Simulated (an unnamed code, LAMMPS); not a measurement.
# Settings and their price: Fe33Al30Si37 (at. %) with crystalline order left by the classical run (82 atoms)

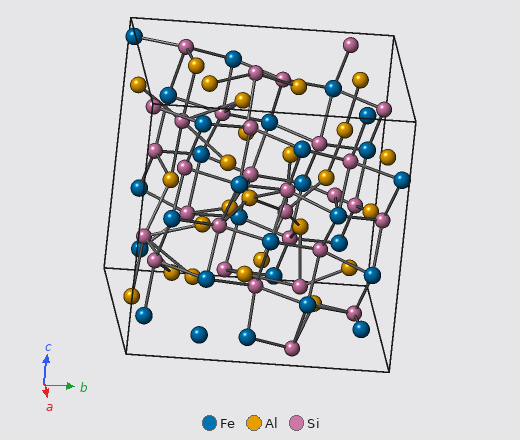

The cell (iron blue, aluminium orange, silicon pink). Bonds to atoms that aren't drawn are left out. Some periodic images of atoms are drawn too.

Density of this cell: 3.51 g/cm³. The cell holds 82 atoms: 27 Fe, 25 Al and 30 Si. Its edges and angles: a = 11.271 Å, b = 11.271 Å, c = 11.271 Å, α = 90.0°, β = 90.0°, γ = 90.0°. 82 atoms (27 Fe, 25 Al, 30 Si) placed at random at 3.59 g/cm³, melted at 2000 K for 10 ps at fixed volume with the MEAM Al-Si-Mg-Cu-Fe potential (Jelinek et al., Phys. Rev. B 85, 245102 (2012)). Quenched from 2000 K to 300 K at 50 K/ps and zero pressure, held 5 ps.

Geometry: as built.

Reference run: Kohn-Sham DFT, PBE, PAW (set soft_2), plane waves (unnamed code), cutoff 420 eV, Γ point, fermi-dirac smearing of 0.05 eV, spin polarised, started with 27 parallel moments, ending at 43.7 μB in the cell.

| Quantity | Value |
| --- | --- |
| r.m.s. force component | 0.8216 eV/Å |
| pressure | -0.3951 GPa |
| spacing of highest filled and lowest empty level | 0.0371 eV |
| SCF cycles | 49 |
| time | 13 min on 4 threads of Arm Neoverse N1, shared host |

**Question.** The same geometry is run again with each of these changes. How far do the results move, and how long does each run take?
- cutoff 300 eV
- functional revPBE
- cutoff 600 eV
- functional RPBE

Each row is set against the plane-wave reference (Kohn-Sham DFT, PBE, PAW (set soft_2), plane waves; r.m.s. force component 0.822 eV/Å). Energies are set beside the reference only for runs with its functional, potentials and electron count. The program adds a Pulay correction for the finite basis to its stress, so pressure follows the cutoff otherwise than in a code without one. Times are for 4 threads of Arm Neoverse N1, shared host. The reference's time includes Bader charges and grids, which some other runs skip.

```tsv
run	Δ force, r.m.s. (meV/Å)	share of r.m.s. force (%)	Δ energy (meV/atom)	Δ pressure (GPa)	cycles	time	host memory (GiB)	moment (μB)
reference	-	-	-	-	49	13 min	3.4	43.7
cutoff 300 eV	44.2	5.38	150	0.774	48	2.8 min	2.2	44.1
functional revPBE	58.5	7.12	-	1.65	55	4.8 min	3.4	44.3
cutoff 600 eV	0.31	0.0378	-1.20	-0.0023	51	6.5 min	5.4	43.8
functional RPBE	80.1	9.75	-	2.23	49	4.1 min	3.4	44.5
```

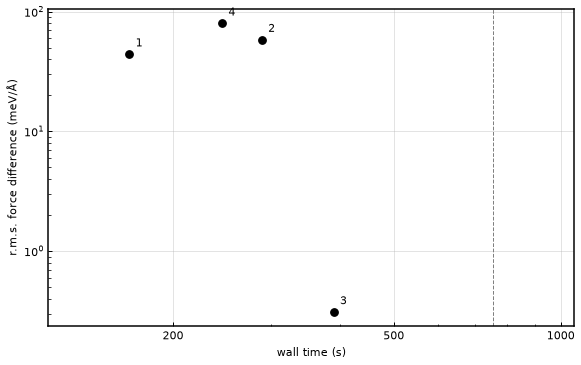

Force difference from the reference against wall time; the dashed line marks the reference's time. Points: 1 cutoff 300 eV; 2 functional revPBE; 3 cutoff 600 eV; 4 functional RPBE.

Among the changes of functional, dispersion, potentials or spin set against this reference, functional RPBE moves the forces most, by 80 meV/Å r.m.s. (9.7 %). Among numerical settings the force difference runs from 0.31 meV/Å (cutoff 600 eV) to 44 meV/Å (cutoff 300 eV). The run was spin polarised, started with 27 parallel moments, ending at 43.7 μB in the cell; that starting order needn't be the real material's, and it bears on forces, charges and levels.

[Logs are printed without paths, hosts, clocks, repeated set-up lines and the standing remarks that a program may print on its own settings, such as how far it seeks lower states.]

[Hosts, paths, dates, database ids (printed as entryN), source tags and the programs' standing remarks are cut or masked in the printed files.]
